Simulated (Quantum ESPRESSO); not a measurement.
# Band extrema and thermoelectric coefficients of BaTe, part 5 of 6

Wanted: the gap, valleys, effective masses and constant-relaxation-time transport of BaTe.

Quantum ESPRESSO 7.5; DFT LDA, scalar-relativistic, plane waves, GBRV ultrasoft pseudopotentials.

So far, gap on the ground-state mesh (eV): step 2 (a first look on a coarse mesh) 0.709; step 3 (relaxation) 0.490. The relaxed cell has a = 4.124 Å (conventional setting).

### Step 7. Effective masses

The curvature is taken from levels at small steps around each extremum, in 13 directions and at two step lengths.

Contents of bands.in:

```
 &control
  verbosity = 'high'
    calculation='bands',
    prefix='x',
    outdir='./tmp',
    pseudo_dir='./pseudo',
 /
 &system
  nbnd = 16
    ibrav=0,
    nat=2,
    ntyp=2,
    ecutwfc=40.0,
    ecutrho=240.0,
    occupations='fixed',
 /
 &electrons
  diago_full_acc = .true.
  diago_thr_init = 1.0d-9
    conv_thr=1.0d-12,
    mixing_beta=0.7,
    electron_maxstep=100,
 /
ATOMIC_SPECIES
 Ba    137.3270  Ba.upf
 Te    127.6000  Te.upf
CELL_PARAMETERS angstrom
     4.123972873    0.000000000    0.000000000
     0.000000000    4.123972873    0.000000000
     0.000000000    0.000000000    4.123972873
ATOMIC_POSITIONS crystal
 Ba     0.000000000   0.000000000   0.000000000
 Te     0.500000000   0.500000000   0.500000000
K_POINTS crystal
 212
   0.000000000  0.000000000  0.000000000 1
   0.005250805  0.000000000  0.000000000 1
   0.000000000  0.005250805  0.000000000 1
   0.000000000  0.000000000  0.005250805 1
   0.003712880  0.003712880  0.000000000 1
   0.003712880 -0.003712880  0.000000000 1
   0.003712880  0.000000000  0.003712880 1
   0.003712880  0.000000000 -0.003712880 1
      [... 204 more points cut here ...]
```

The run is started by

```
$ OMP_NUM_THREADS=1 mpirun -n 4 pw.x -nk 4 -in bands.in > bands.out
```

Log:

```text
[banner, memory and clock lines left out]
Program PWSCF v.7.5

     Atomic positions and unit cell read from directory:
     ./tmp/x.save/

     Message from routine setup:
     using ibrav=0 with symmetry is DISCOURAGED, use correct ibrav instead

     G-vector sticks info

     bravais-lattice index     =            0
     lattice parameter (alat)  =       7.7932  a.u.
     unit-cell volume          =     473.3082 (a.u.)^3
     number of atoms/cell      =            2
     number of atomic types    =            2
     number of electrons       =        16.00
     number of Kohn-Sham states=           16
     kinetic-energy cutoff     =      40.0000  Ry
     charge density cutoff     =     240.0000  Ry
     Exchange-correlation= SLA  PZ   NOGX NOGC
                           (   1   1   0   0   0   0   0)

     celldm(1)=   7.793179  celldm(2)=   0.000000  celldm(3)=   0.000000
     celldm(4)=   0.000000  celldm(5)=   0.000000  celldm(6)=   0.000000

     crystal axes: (cart. coord. in units of alat)
               a(1) = (   1.000000   0.000000   0.000000 )
               a(2) = (   0.000000   1.000000   0.000000 )
               a(3) = (   0.000000   0.000000   1.000000 )

     reciprocal axes: (cart. coord. in units 2 pi/alat)
               b(1) = (  1.000000  0.000000  0.000000 )
               b(2) = (  0.000000  1.000000  0.000000 )
               b(3) = (  0.000000  0.000000  1.000000 )

     PseudoPot. # 1 for Ba read from file:
     ./pseudo/Ba.upf
     Pseudo is Ultrasoft + core correction, Zval = 10.0
     Using radial grid of  907 points,  7 beta functions with:
                l(1) =   0
                l(2) =   0
                l(3) =   1
                l(4) =   1
                l(5) =   2
                l(6) =   2
                l(7) =   3
     Q(r) pseudized with  6 coefficients,  rinner =    1.700   1.700   1.700
                                                       1.700   1.700   1.700
                                                       1.700

     PseudoPot. # 2 for Te read from file:
     ./pseudo/Te.upf
     Pseudo is Ultrasoft + core correction, Zval =  6.0
     Using radial grid of  891 points,  5 beta functions with:
                l(1) =   0
                l(2) =   0
                l(3) =   1
                l(4) =   1
                l(5) =   2
     Q(r) pseudized with  6 coefficients,  rinner =    1.800   1.800   1.800
                                                       1.800   1.800

     atomic species   valence    mass     pseudopotential
     Ba               10.00   137.32700     Ba( 1.00)
     Te                6.00   127.60000     Te( 1.00)

     48 Sym. Ops., with inversion, found

   Cartesian axes

     site n.     atom                  positions (alat units)
         1        Ba     tau(   1) = (   0.0000000   0.0000000   0.0000000  )
         2        Te     tau(   2) = (   0.5000000   0.5000000   0.5000000  )

   Crystallographic axes

     site n.     atom                  positions (cryst. coord.)
         1        Ba     tau(   1) = (  0.0000000  0.0000000  0.0000000  )
         2        Te     tau(   2) = (  0.5000000  0.5000000  0.5000000  )

     number of k points=   212
                       cart. coord. in units 2pi/alat
        k(    1) = (   0.0000000   0.0000000   0.0000000), wk =   0.0094340
        k(    2) = (   0.0052508   0.0000000   0.0000000), wk =   0.0094340
        k(    3) = (   0.0000000   0.0052508   0.0000000), wk =   0.0094340
        k(    4) = (   0.0000000   0.0000000   0.0052508), wk =   0.0094340
        k(    5) = (   0.0037129   0.0037129   0.0000000), wk =   0.0094340
        k(    6) = (   0.0037129  -0.0037129   0.0000000), wk =   0.0094340
        [...]

                       cryst. coord.
        k(    1) = (   0.0000000   0.0000000   0.0000000), wk =   0.0094340
        k(    2) = (   0.0052508   0.0000000   0.0000000), wk =   0.0094340
        k(    3) = (   0.0000000   0.0052508   0.0000000), wk =   0.0094340
        k(    4) = (   0.0000000   0.0000000   0.0052508), wk =   0.0094340
        k(    5) = (   0.0037129   0.0037129   0.0000000), wk =   0.0094340
        k(    6) = (   0.0037129  -0.0037129   0.0000000), wk =   0.0094340
        [...]

     Dense  grid:    29711 G-vectors     FFT dimensions: (  40,  40,  40)

     Smooth grid:    16279 G-vectors     FFT dimensions: (  32,  32,  32)

     Dynamical RAM for                 wfc:       0.49 MB

     Dynamical RAM for     wfc (w. buffer):       0.49 MB

     Dynamical RAM for           str. fact:       0.91 MB

     Dynamical RAM for           local pot:       0.00 MB

     Dynamical RAM for          nlocal pot:       1.17 MB

     Dynamical RAM for                qrad:       4.64 MB

     Dynamical RAM for          rho,v,vnew:       2.82 MB

     Dynamical RAM for           G-vectors:       1.82 MB

     Dynamical RAM for          h,s,v(r/c):       0.05 MB

     Dynamical RAM for          <psi|beta>:       0.01 MB

     Dynamical RAM for                 psi:       0.99 MB

     Dynamical RAM for                hpsi:       0.99 MB

     Dynamical RAM for                spsi:       0.99 MB

     Dynamical RAM for      wfcinit/wfcrot:       0.99 MB

     Dynamical RAM for           addusdens:      40.34 MB

     The potential is recalculated from file :
     ./tmp/x.save/charge-density

     negative rho (up, down):  8.896E-02 0.000E+00
     Starting wfcs are   17 randomized atomic wfcs

     Band Structure Calculation
     Davidson diagonalization with overlap

     Computing kpt #:     1  of    53 on this pool

     Computing kpt #:     2  of    53 on this pool

     Computing kpt #:     3  of    53 on this pool

     Computing kpt #:     4  of    53 on this pool

     Computing kpt #:     5  of    53 on this pool

     Computing kpt #:     6  of    53 on this pool
     c_bands:  2 eigenvalues not converged

     Computing kpt #:     7  of    53 on this pool

     Computing kpt #:     8  of    53 on this pool
     c_bands:  2 eigenvalues not converged

     Computing kpt #:     9  of    53 on this pool
     c_bands:  2 eigenvalues not converged

     Computing kpt #:    10  of    53 on this pool
     c_bands:  2 eigenvalues not converged

     Computing kpt #:    11  of    53 on this pool

     Computing kpt #:    12  of    53 on this pool

     Computing kpt #:    13  of    53 on this pool

     Computing kpt #:    14  of    53 on this pool

     Computing kpt #:    15  of    53 on this pool

     Computing kpt #:    16  of    53 on this pool

[...]
c_bands:  2 eigenvalues not converged

[...]
c_bands:  2 eigenvalues not converged

[...]
c_bands:  2 eigenvalues not converged

[...]
c_bands:  2 eigenvalues not converged

[...]
c_bands:  2 eigenvalues not converged

[...]
c_bands:  1 eigenvalues not converged

[...]
c_bands:  2 eigenvalues not converged

[...]
c_bands:  2 eigenvalues not converged

[...]
c_bands:  2 eigenvalues not converged

[...]
c_bands:  2 eigenvalues not converged

     Computing kpt #:    46  of    53 on this pool
     c_bands:  1 eigenvalues not converged

     Computing kpt #:    47  of    53 on this pool
     c_bands:  2 eigenvalues not converged

     Computing kpt #:    48  of    53 on this pool
     c_bands:  1 eigenvalues not converged

     Computing kpt #:    49  of    53 on this pool
     c_bands:  2 eigenvalues not converged

     Computing kpt #:    50  of    53 on this pool

     Computing kpt #:    51  of    53 on this pool

     Computing kpt #:    52  of    53 on this pool

     Computing kpt #:    53  of    53 on this pool

     ethr =  1.00E-09,  avg # of iterations = 63.4

     End of band structure calculation

          k = 0.0000 0.0000 0.0000 (  2007 PWs)   bands (ev):

   -19.7948  -4.7581  -4.7581  -4.7581  -2.6440   7.7464   7.7464   7.7464
     8.5735   8.5735  10.8467  12.9054  12.9054  12.9054  15.1098  15.1098

          k = 0.0053 0.0000 0.0000 (  2007 PWs)   bands (ev):

   -19.7948  -4.7584  -4.7581  -4.7581  -2.6436   7.7435   7.7462   7.7462
     8.5737   8.5757  10.8482  12.9054  12.9054  12.9055  15.1085  15.1102

          k = 0.0000 0.0053 0.0000 (  2007 PWs)   bands (ev):

   -19.7948  -4.7584  -4.7581  -4.7581  -2.6436   7.7435   7.7462   7.7462
     8.5737   8.5757  10.8482  12.9054  12.9054  12.9055  15.1085  15.1102

          k = 0.0000 0.0000 0.0053 (  2007 PWs)   bands (ev):

   -19.7948  -4.7584  -4.7581  -4.7581  -2.6436   7.7435   7.7462   7.7462
     8.5737   8.5757  10.8482  12.9054  12.9054  12.9055  15.1085  15.1102

     [... levels at further points cut ...]
          k = 0.0114-0.0114-0.0114 (  2007 PWs)   bands (ev):

   -19.7946  -4.7608  -4.7587  -4.7587  -2.6392   7.7279   7.7330   7.7330
     8.5903   8.5903  10.8669  12.9009  12.9009  12.9163  15.1061  15.1061

     XML data file, pseudopotentials, collected wavefunctions
```

Run time: 18 s. Hardware: 4 MPI ranks of Arm Neoverse V2, shared host; peak memory 0.09 GiB; 70 s of CPU time.

Numbers from this step:

- gap: 0.4905 eV
- least direct gap at the extrema: 0.8074 eV

Principal masses from central differences at 0.008 and 0.03 1/Å; none where several bands meet, where no mass tensor could be fitted or where the gap at the point is too small for a parabola; 0.04 and 0.08 1/Å away from Γ, extrapolated to zero step, since the plane-wave count jumps with k. Band extrema:

```
      band  point  k1   k2   k3  valleys in the zone  degeneracy  E - E_VBM (eV)  direct gap there (eV)  m1 (m_e)  m2 (m_e)  m3 (m_e)  DOS mass of one valley (m_e)  conductivity mass (m_e)  non-parabolicity (1/eV)
conduction      Γ   0    0    0                    1           2          0.4905                 0.8271         -         -         -                             -                        -                        -
conduction      M   0  0.5  0.5                    3           1          0.8074                 0.8074     0.338     0.338     0.348                         0.341                    0.341                        -
   valence      M   0  0.5  0.5                    3           1               0                 0.8074     0.116     0.586     0.586                         0.342                     0.25                     0.57
   valence      Γ   0    0    0                    1           3         -0.3366                 0.8271         -         -         -                             -                        -                        -
```

Cartesian directions of the cell. Directional masses, by row:

```
      band  point  branch from the edge  offset from the edge (eV)  m along 100 (m_e)  m along 010 (m_e)  m along 001 (m_e)  m along 110 (m_e)  m along 101 (m_e)  m along 011 (m_e)  m along 111 (m_e)
conduction      Γ                     1                          0               1.37               1.37               1.37               0.35               0.35               0.35                0.2
conduction      Γ                     2                          0              0.108              0.108              0.108               0.14               0.14               0.14                0.2
conduction      M                     1                          0              0.348              0.338              0.338              0.343              0.343              0.338              0.341
   valence      M                     1                          0              0.116              0.587              0.587              0.194              0.194              0.587               0.25
   valence      Γ                     1                          0               1.39               1.39               1.39               1.39               1.39               1.39               0.25
   valence      Γ                     2                          0               1.39               1.39               1.39              0.178              0.178              0.178               0.25
   valence      Γ                     3                          0             0.0835             0.0835             0.0835              0.141              0.141              0.141              0.183
```

Band alignment, in eV, zero at the valence-band maximum:

```
              energy (eV)
conduction Γ         0.49
conduction Γ         0.49
conduction M         0.81
   valence M         0.00
   valence Γ        -0.34
   valence Γ        -0.34
   valence Γ        -0.34
```

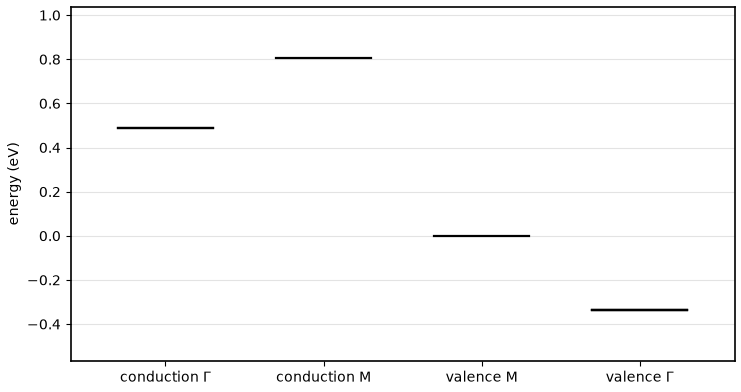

Band alignment.

The refined gap is 0.490 eV, within a few meV of the value on the ground-state mesh. Spin–orbit coupling is left out, and with these heavy atoms it can move the edges and change the masses.

[end of part 5 of 6]

[Launcher and loader lines and one remark on files are left out of these logs.]

[Logs are printed without paths, hosts, clocks, repeated set-up lines and the standing remarks that a program may print on its own settings, such as how far it seeks lower states.]

[Hosts, paths, dates, database ids (printed as entryN), source tags and the programs' standing remarks are cut or masked in the printed files.]
